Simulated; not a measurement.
# Magnetic state of LaCo2P2 from several starts

Does LaCo2P2 prefer parallel or opposed moments?

Calculated with an electronic-structure code; PBE; plane-wave spin-polarised DFT, collinear, default PAW files, self-consistent single point.

Experimental background.

For LaCo2P2, tetragonal ThCr2Si2-type (polycrystalline, earlier study), “Co-existence of short- and long-range magnetic order in LaCo2P2” (2021, arxiv:2107.02560) quotes earlier work: moment (ordered moment per Co, perpendicular to [001]) 0.44 ± 0.03 μB [Literature value from an earlier neutron study; in-plane direction not resolved by powder …].

This is a report of a sequence of runs, with most program output left out.

In doubt: warnings of the run leave room for a lower electronic state (step 3), so energies may not be the lowest and differences between runs may mislead; couplings from runs with rigid moments are approximate, which bears on exchange couplings and what follows from them.

## Step 1: The structure

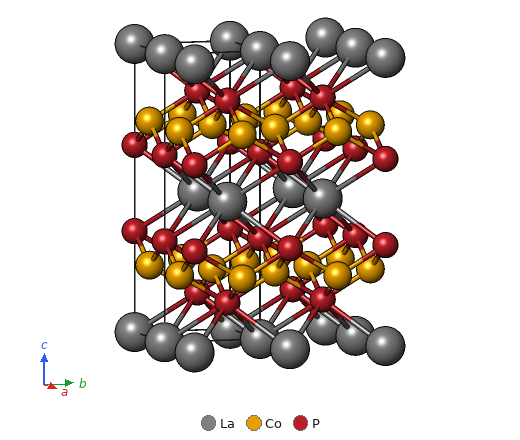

The starting structure, seen slightly off an axis (lanthanum grey, cobalt orange, phosphorus red). 2×2×1 cells are drawn. This picture shows the conventional cell, with its axes. Some periodic images of atoms are drawn too.

## Step 2: Order 1, typed as ferro ++

A self-consistent run from these starting moments shows which magnetic state they lead to.

All moments start parallel, the simplest order.

input.yaml reads:

```yaml
crystal:
  lattice:
    - [-1.9001893235, 1.9001893235, 5.5070500327]
    - [1.9001893235, -1.9001893235, 5.5070500327]
    - [1.9001893235, 1.9001893235, -5.5070500327]
  atoms:
    - { symbol: La, position: [0.0, 0.0, 0.0] }
    - { symbol: Co, position: [0.75, 0.25, 0.5], spin: 2.0 }
    - { symbol: Co, position: [0.25, 0.75, 0.5], spin: 2.0 }
    - { symbol: P, position: [0.35034909, 0.35034909, 0.0] }
    - { symbol: P, position: [0.64965091, 0.64965091, 0.0] }
magnetization:
  spin_polarized: true
kpoints:
  mp_grid: { grid: [14, 14, 14] }
hamiltonian:
  xc: pbe
scf:
  occupations: { method: fermi_dirac, width: 0.1 }
  lower_state_search: "off"
checkpoint:
  write: ground.run
  compress: false
  write_wavefunctions: false
  write_every: 100000
```

Launch:

```bash
$ dft run input.yaml --threads 4 --pin off --max-ram 8192MiB --backend cpu --events-out ev --progress --plain --runs-dir out
```

Run time: 29 s. Hardware: 4 threads of Arm Neoverse V2, shared host; peak memory 1.1 GiB; 1.8 min of CPU time.

Site moment by atom:

```tsv
atom	site moment (μB)
La1	0.012
Co2	0.492
Co3	0.492
P4	0.007
P5	0.007
```

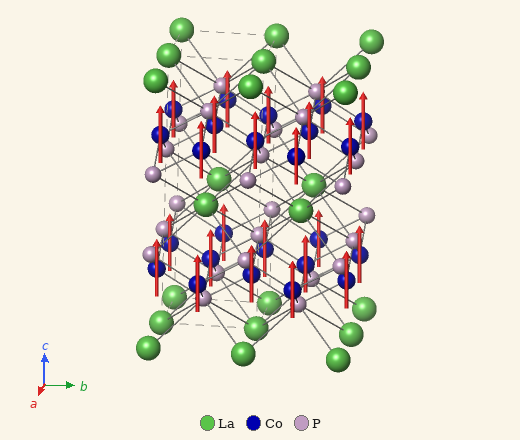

Site moment as arrows, the longest 0.492 μB. Up and down stand for the sign. Arrows give size and sign along the axis of quantisation, drawn up and down the page. 2×2×1 conventional cells are drawn. Some periodic images of atoms are drawn too.

The run ends ferromagnetic, with moments up to 0.492 μB.

## Step 3: Order 2, typed as antiferro +−

Now an order with opposed moments, at the same cutoff and smearing.

input.yaml, as its differences from that of step 2:

```diff
@@ -8,3 +8,3 @@
     - { symbol: Co, position: [0.75, 0.25, 0.5], spin: 2.0 }
-    - { symbol: Co, position: [0.25, 0.75, 0.5], spin: 2.0 }
+    - { symbol: Co, position: [0.25, 0.75, 0.5], spin: -2.0 }
     - { symbol: P, position: [0.35034909, 0.35034909, 0.0] }
```

Elapsed: 77 s, on 4 threads; peak memory 1.2 GiB; 5.1 min of CPU time.

The site moment vanishes on all atoms.

The run ends non-magnetic by the rule used here (no moment over 0.15 μB; the largest is 0.000), 6.85 meV an atom above the first run in free energy.

## Step 4: Run 3 (antiferro q=(0,0,1/2) +−−+)

Wavevectors q are in fractions of the reciprocal vectors of the first cell as typed.

This order needs a doubled cell of 10 atoms.

input.yaml, the sections that differ from step 3:

```yaml
crystal:
  lattice:
    - [-1.9001893235, 1.9001893235, 5.5070500327]
    - [1.9001893235, -1.9001893235, 5.5070500327]
    - [3.800378647, 3.800378647, -11.0141000654]
  atoms:
    - { symbol: La, position: [0.0, 0.0, 0.0] }
    - { symbol: La, position: [0.0, 0.0, 0.5] }
    - { symbol: Co, position: [0.75, 0.25, 0.25], spin: 2.0 }
    - { symbol: Co, position: [0.75, 0.25, 0.75], spin: -2.0 }
    - { symbol: Co, position: [0.25, 0.75, 0.25], spin: -2.0 }
    - { symbol: Co, position: [0.25, 0.75, 0.75], spin: 2.0 }
    - { symbol: P, position: [0.35034909, 0.35034909, 0.0] }
    - { symbol: P, position: [0.35034909, 0.35034909, 0.5] }
    - { symbol: P, position: [0.64965091, 0.64965091, 0.0] }
    - { symbol: P, position: [0.64965091, 0.64965091, 0.5] }
kpoints:
  mp_grid: { grid: [14, 14, 7] }
# magnetization, hamiltonian, scf, checkpoint: as in step 3
```

Run time: 82 s. Hardware: 4 threads; peak memory 2.7 GiB.

Site moment by atom:

```tsv
atom	site moment (μB)
La1	0.000
La2	0.000
Co3	0.298
Co4	-0.298
Co5	-0.298
Co6	0.298
P7	0.000
P8	0.000
P9	0.000
P10	0.000
```

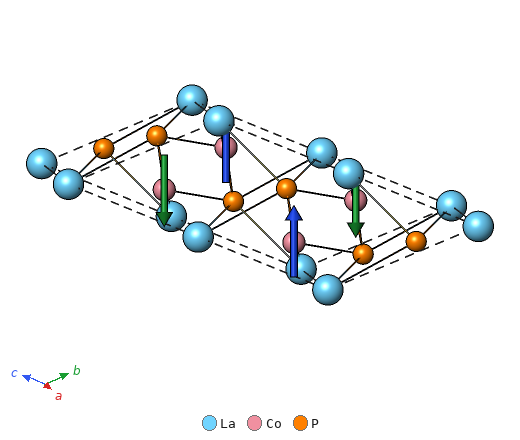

Site moment as arrows, the longest 0.298 μB. Up and down stand for the sign. Arrows give size and sign along the axis of quantisation, drawn up and down the page. The two directions have two colours. Bonds to atoms that aren't drawn are left out. Some periodic images of atoms are drawn too.

The run ends antiferromagnetic, with moments up to 0.298 μB, 5.70 meV an atom above the first run in free energy.

## Step 5: Order 4, typed as antiferro q=(0,0,1/2) +−+−

The density is converged from the given moments; the state reached depends on that start.

This order needs a doubled cell of 10 atoms.

input.yaml, as its differences from that of step 4:

```diff
@@ -10,4 +10,4 @@
     - { symbol: Co, position: [0.75, 0.25, 0.75], spin: -2.0 }
-    - { symbol: Co, position: [0.25, 0.75, 0.25], spin: -2.0 }
-    - { symbol: Co, position: [0.25, 0.75, 0.75], spin: 2.0 }
+    - { symbol: Co, position: [0.25, 0.75, 0.25], spin: 2.0 }
+    - { symbol: Co, position: [0.25, 0.75, 0.75], spin: -2.0 }
     - { symbol: P, position: [0.35034909, 0.35034909, 0.0] }
```

It took 83 s on 4 threads; peak memory 2.7 GiB; 5.5 min of CPU time.

The run ends antiferromagnetic, with moments up to 0.292 μB, 5.77 meV an atom above the first run in free energy.

## Step 6: Start 5: antiferro q=(1/2,1/2,1/2) +−−+

This order needs a doubled cell of 10 atoms.

This run holds the same structure in another cell (a 6.128 → 12.255 Å, b 6.128 → 11.014 Å, c 12.255 → 3.800 Å, α 143.9 → 90.0°, β 143.9 → 71.9°, γ 52.0 → 26.0°).

input.yaml, the sections that differ from step 5:

```yaml
crystal:
  lattice:
    - [-3.800378647, 3.800378647, 11.0141000654]
    - [0.0, 0.0, 11.0141000654]
    - [0.0, 3.800378647, 0.0]
  atoms:
    - { symbol: La, position: [0.0, 0.0, 0.0] }
    - { symbol: La, position: [0.5, 0.0, 0.0] }
    - { symbol: Co, position: [0.0, 0.25, 0.5], spin: 2.0 }
    - { symbol: Co, position: [0.5, 0.25, 0.5], spin: -2.0 }
    - { symbol: Co, position: [0.5, 0.75, 0.5], spin: -2.0 }
    - { symbol: Co, position: [0.0, 0.75, 0.5], spin: 2.0 }
    - { symbol: P, position: [0.0, 0.35034909, 0.0] }
    - { symbol: P, position: [0.5, 0.35034909, 0.0] }
    - { symbol: P, position: [0.0, 0.64965091, 0.0] }
    - { symbol: P, position: [0.5, 0.64965091, 0.0] }
kpoints:
  mp_grid: { grid: [7, 14, 14] }
# magnetization, hamiltonian, scf, checkpoint: as in step 5
```

Run time: 47 s. Hardware: 4 threads; peak memory 2 GiB.

The run ends non-magnetic by the rule used here (no moment over 0.15 μB; the largest is 0.000), 6.84 meV an atom above the first run in free energy.

## Step 7: Run 6 (antiferro q=(1/2,1/2,1/2) +−+−)

The cell is doubled to 10 atoms to hold this order.

input.yaml, as its differences from that of step 6:

```diff
@@ -10,4 +10,4 @@
     - { symbol: Co, position: [0.5, 0.25, 0.5], spin: -2.0 }
-    - { symbol: Co, position: [0.5, 0.75, 0.5], spin: -2.0 }
-    - { symbol: Co, position: [0.0, 0.75, 0.5], spin: 2.0 }
+    - { symbol: Co, position: [0.5, 0.75, 0.5], spin: 2.0 }
+    - { symbol: Co, position: [0.0, 0.75, 0.5], spin: -2.0 }
     - { symbol: P, position: [0.0, 0.35034909, 0.0] }
```

Run time: 42 s. Hardware: 4 threads; peak memory 2 GiB; 2.7 min of CPU time.

The run ends antiferromagnetic, with moments up to 0.486 μB, 0.321 meV an atom above the first run in free energy.

## Step 8: Ranking

Lowest of the starts tried; no proof of the ground state; «order kept» is no where a typed moment turned over or fell under 0.15 μB. Ranking, by row:

```tsv
typed order	final state	order kept	energy over the lowest (meV an atom)	energy (meV a magnetic atom)	largest moment (μB)	net moment (μB a cell)	atoms
ferro ++	ferromagnetic	yes	0	0	0.492	1.023	5
antiferro q=(1/2,1/2,1/2) +-+-	antiferromagnetic	yes	0.321	0.801	0.486	0	10
antiferro q=(0,0,1/2) +--+	antiferromagnetic	yes	5.701	14.25	0.298	0	10
antiferro q=(0,0,1/2) +-+-	antiferromagnetic	yes	5.774	14.44	0.292	0	10
antiferro q=(1/2,1/2,1/2) +--+	non-magnetic	no	6.844	17.11	0	0	10
antiferro +-	non-magnetic	no	6.846	17.11	0	0	5
```

## Step 9: Check by the couplings

Couplings from a run on the lowest state (rigid moments), the nearest shells, then any above a tenth of the largest J:

```tsv
pair	distance (Å)	mean J (meV)	range within the shell (meV)
Co–Co	2.69	5.29	0
Co–Co	3.80	-0.196	0
Co–Co	5.37	1.43	0
Co–Co	5.51	-0.0472	0
Co–Co	6.01	-0.106	0
Co–Co	6.13	0.00708	0
Co–Co	6.69	0.00828	0.095
Co–Co	7.60	0.00791	0
```

With E = −Σ J e·e over ordered pairs, summed pair by pair out to 11.40 Å, the orders cost (meV a magnetic atom):

```tsv
typed order	self-consistent	from the couplings
ferro ++	0.0	0.0
antiferro q=(1/2,1/2,1/2) +-+-	0.8	0.3
antiferro q=(0,0,1/2) +--+	14.3	18.6
antiferro q=(0,0,1/2) +-+-	14.4	19.3
```

## Step 10: Summary of results

- lowest state found: ferromagnetic (typed ferro ++)
- largest site moment in that state: 0.492 μB
- net moment a cell in that state: 1.02 μB
- next state: antiferromagnetic, 0.801 meV a magnetic atom higher

**Reading.** Of the runs that finished, the ferromagnetic state from the start «ferro ++» lies lowest, with moments up to 0.492 μB, 0.80 meV a magnetic atom below the next, an antiferromagnetic state. The two lowest states lie so close that the mesh, the functional or spin–orbit coupling could swap them. 2 of 6 starts lost or turned typed moments, so their energies belong to the state reached, not the one typed. The couplings rank the orders as the self-consistent runs do; the largest miss is 4.83 meV, on an order at 14.4 meV.

What this leaves open: Only free energies at a smearing of 0.1 eV are compared; with states at the Fermi level the differences shift at zero width. Only 5 distinct collinear end states were compared; further patterns, canted and longer-period orders are not in the ranking. Computed site moments are spin alone, inside a sphere; measured ones hold the orbital part as well. The cell is a computed entry of a database, at its computed volume; whether it is the phase that this substance takes at low temperature was not checked, so the results belong to this structure alone. The program's own search for lower states was off in the run that this rests on.

Calculation against experiment:

| quantity | measured | PBE |
| --- | --- | --- |
| moment (Co) (μB) | 0.44 | 0.49 (+11.8 %) |

Measured values from arxiv:2107.02560 (2021).

How well it matches: The moment is off by +11.8 %. No cell relaxation is part of this session.

[Logs and program files are shortened in this print: banners, set-up blocks, solver, clock and traceback lines can be left out without a mark of their own.]

[Logs are printed without paths, hosts, clocks, repeated set-up lines and the standing remarks that a program may print on its own settings, such as how far it seeks lower states.]

[Hosts, paths, dates, database ids (printed as entryN), source tags and the programs' standing remarks are cut or masked in the printed files.]

[Where a cell is said to come from a database of computed structures, the database is the Materials Project.]
